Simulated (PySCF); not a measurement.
**CH3F (fluoromethane) at TPSS/def2-TZVPP**

What is the energy change on altering one bond length of CH3F (fluoromethane) at TPSS/def2-TZVPP? Input form: a Python script.

Program for the calculation: PySCF 2.14.0.

1 further run of the same task is left out (set aside as unsound or not needed).

**What was measured.**

NIST CCCBDB quotes, for the gas: dipole moment 1.85 D.

The results are compared with them further down.

### 1 The structure to begin with

CH3F has 5 atoms, charge 0, and is taken as a singlet. SMILES: `CF`. The coordinates come from a PBE0-D4/def2-TZVP relaxation.

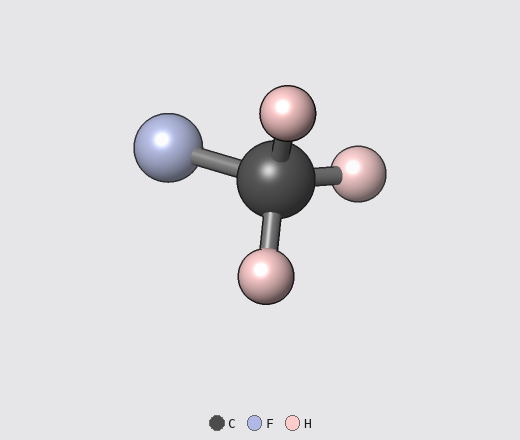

The structure, seen from a chosen angle (carbon dark grey, fluorine light blue, hydrogen pink).

### 2 A single-point energy at TPSS/def2-TZVPP

The input, job.py:

```python
from pyscf import gto, dft

molecule = gto.M(
    atom='''
C     -0.095809     0.062172     0.014740
F      2.067549    -1.342650    -0.318608
H     -1.736091    -1.184669    -0.109604
H     -0.198043     1.504222    -1.458869
H     -0.037417     0.960926     1.872152
''',
    verbose=4,
    basis='def2-tzvpp',
    unit='bohr',
    max_memory=1860,
    spin=0,
    charge=0,
)

mf = dft.RKS(molecule)
mf.xc = 'tpss'
mf.conv_tol = 1e-10
mf.grids.level = 5
mf.kernel()
if not mf.converged:
    mf = mf.newton().run(mf.mo_coeff, mf.mo_occ)

etot = mf.e_tot
print('E(%s) = %.9f' % ('TPSS', etot))
```

Started as:

```
$ OMP_NUM_THREADS=1 python job.py
```

Standard output:

```text
PySCF version 2.14.0

[INPUT] num. atoms = 5
[INPUT] num. electrons = 18
[INPUT] charge = 0
[INPUT] spin (= nelec alpha-beta = 2S) = 0
[INPUT] symmetry False subgroup None
[INPUT] Mole.unit = bohr
[INPUT] Symbol           X                Y                Z      unit          X                Y                Z       unit  Magmom
[INPUT]  1 C     -0.050699939401   0.032900005557   0.007800072089 AA   -0.095809000000   0.062172000000   0.014740000000 Bohr   0.0
[INPUT]  2 F      1.094099813260  -0.710499782242  -0.168600092817 AA    2.067549000000  -1.342650000000  -0.318608000000 Bohr   0.0
[INPUT]  3 H     -0.918699793283  -0.626899837283  -0.057999939026 AA   -1.736091000000  -1.184669000000  -0.109604000000 Bohr   0.0
[INPUT]  4 H     -0.104799842382   0.796000002565  -0.772000228518 AA   -0.198043000000   1.504222000000  -1.458869000000 Bohr   0.0
[INPUT]  5 H     -0.019800223701   0.508500140581   0.990700173778 AA   -0.037417000000   0.960926000000   1.872152000000 Bohr   0.0

nuclear repulsion = 37.4512548728416
number of shells = 40
number of NR pGTOs = 140
number of NR cGTOs = 104
basis = def2-tzvpp
ecp = {}

******** <class 'pyscf.dft.rks.RKS'> ********
method = RKS
initial guess = minao
damping factor = 0
level_shift factor = 0
DIIS = <class 'pyscf.scf.diis.CDIIS'>
diis_start_cycle = 1
diis_space = 8
diis_damp = 0
SCF conv_tol = 1e-10
SCF conv_tol_grad = None
SCF max_cycles = 50
direct_scf = True
direct_scf_tol = 1e-13
XC library pyscf.dft.libxc version 7.0.0
    S. Lehtola, C. Steigemann, M. J.T. Oliveira, and M. A.L. Marques.,  SoftwareX 7, 1–5 (2018)
XC functionals = tpss
    J. Tao, J. P. Perdew, V. N. Staroverov, and G. E. Scuseria.,  Phys. Rev. Lett. 91, 146401 (2003)
    J. Tao, J. P. Perdew, V. N. Staroverov, and G. E. Scuseria.,  Phys. Rev. Lett. 91, 146401 (2003)
radial grids:
    Treutler-Ahlrichs [JCP 102, 346 (1995); DOI:10.1063/1.469408] (M4) radial grids

becke partition: Becke, JCP 88, 2547 (1988); DOI:10.1063/1.454033
pruning grids: <function nwchem_prune>
grids dens level: 5
symmetrized grids: False
atomic radii adjust function: <function treutler_atomic_radii_adjust>
small_rho_cutoff = 0
Set gradient conv threshold to 1e-05
Initial guess from minao.
tot grids = 157480
init E= -139.787203853784
  HOMO = -0.380458430142118  LUMO = 0.000672861253271151  gap/eV = 10.37111
cycle= 1 E= -139.7853183854  delta_E= 0.00189  |g|= 0.456  |ddm|= 1.42
  HOMO = -0.194183443880469  LUMO = 0.0465315578885281  gap/eV = 6.55019
cycle= 2 E= -139.716056272917  delta_E= 0.0693  |g|= 0.829  |ddm|= 0.817
  HOMO = -0.295626533113548  LUMO = 0.0448665338740383  gap/eV = 9.26529
cycle= 3 E= -139.817266175016  delta_E= -0.101  |g|= 0.0689  |ddm|= 0.54
  HOMO = -0.299901969776212  LUMO = 0.0394517092239262  gap/eV = 9.23428
cycle= 4 E= -139.81808236002  delta_E= -0.000816  |g|= 0.0293  |ddm|= 0.0481
  HOMO = -0.29743349555942  LUMO = 0.0411256258805564  gap/eV = 9.21266
cycle= 5 E= -139.818272905824  delta_E= -0.000191  |g|= 0.0055  |ddm|= 0.02
  HOMO = -0.297985728299694  LUMO = 0.0409603153573203  gap/eV = 9.22319
cycle= 6 E= -139.818278690104  delta_E= -5.78e-06  |g|= 0.00017  |ddm|= 0.00342
  HOMO = -0.297962666754922  LUMO = 0.0409725073591819  gap/eV = 9.22290
cycle= 7 E= -139.818278696826  delta_E= -6.72e-09  |g|= 3.41e-05  |ddm|= 0.000195
  HOMO = -0.297966554887281  LUMO = 0.040971714574701  gap/eV = 9.22298
cycle= 8 E= -139.818278697071  delta_E= -2.45e-10  |g|= 7.19e-06  |ddm|= 2.51e-05
  HOMO = -0.297966231960357  LUMO = 0.0409712001901046  gap/eV = 9.22296
cycle= 9 E= -139.818278697081  delta_E= -1.06e-11  |g|= 5.57e-07  |ddm|= 5.89e-06
  HOMO = -0.297966330017605  LUMO = 0.0409712738269416  gap/eV = 9.22296
Extra cycle  E= -139.818278697082  delta_E= -1.08e-12  |g|= 1.01e-06  |ddm|= 1.02e-06
converged SCF energy = -139.818278697082
E(TPSS) = -139.818278697
```

Wall time 33 s (1 thread of Arm Neoverse N1, shared host); peak memory 0.56 GiB.

### 3 The distorted shape at the same level

The input, calc.py:

```python
from pyscf import gto, dft

system = gto.Mole()
system.atom = '''
C     -0.034471    -0.196017     0.241726
F      1.110329    -0.939417     0.065326
H     -0.902471    -0.855817     0.175926
H     -0.104800     0.796000    -0.772000
H     -0.003571     0.279583     1.224626
'''
system.verbose = 3
system.max_memory = 1860
system.basis = 'def2-tzvpp'
system.charge = 0
system.build()

calc0 = dft.RKS(system)
calc0.xc = 'tpss'
calc0.conv_tol = 1e-10
calc0.grids.level = 5
calc0.kernel()
if not calc0.converged:
    calc0 = calc0.newton().run(calc0.mo_coeff, calc0.mo_occ)

energy = calc0.e_tot
print('E(%s) = %.9f' % ('TPSS', energy))
```

Started as:

```
$ OMP_NUM_THREADS=1 python calc.py
```

Standard output:

```text
converged SCF energy = -139.783596444314
E(TPSS) = -139.783596444
```

Wall time 37 s (1 thread of Arm Neoverse N1, shared host); peak memory 0.57 GiB.

### 4 Outcome

At TPSS/def2-TZVPP:

| quantity | value |
| --- | --- |
| first shape: total energy | -139.81828 Eh |
| first shape: dipole moment | 1.71 D |
| first shape: HOMO energy | -8.11 eV |
| first shape: LUMO energy | 1.11 eV |
| first shape: HOMO–LUMO gap | 9.22 eV |
| distorted shape: total energy | -139.78360 Eh |
| distorted shape: dipole moment | 1.55 D |
| distorted shape: HOMO energy | -7.81 eV |
| distorted shape: LUMO energy | 0.05 eV |
| distorted shape: HOMO–LUMO gap | 7.87 eV |
| energy change with the C1–H4 bond stretched from 1.092 to 1.420 Å | 0.944 eV |

**Reading.** With the C1–H4 bond stretched from 1.092 to 1.420 Å the energy rises by 0.94 eV (21.8 kcal/mol). The first shape isn't relaxed at this level, so the change isn't measured from a minimum. Mulliken charges (first shape) run from -0.24 on F2 to +0.07 on H3. The measured dipole moment is 1.85 D (NIST CCCBDB); the computed value is 0.14 D (8 %) too low.
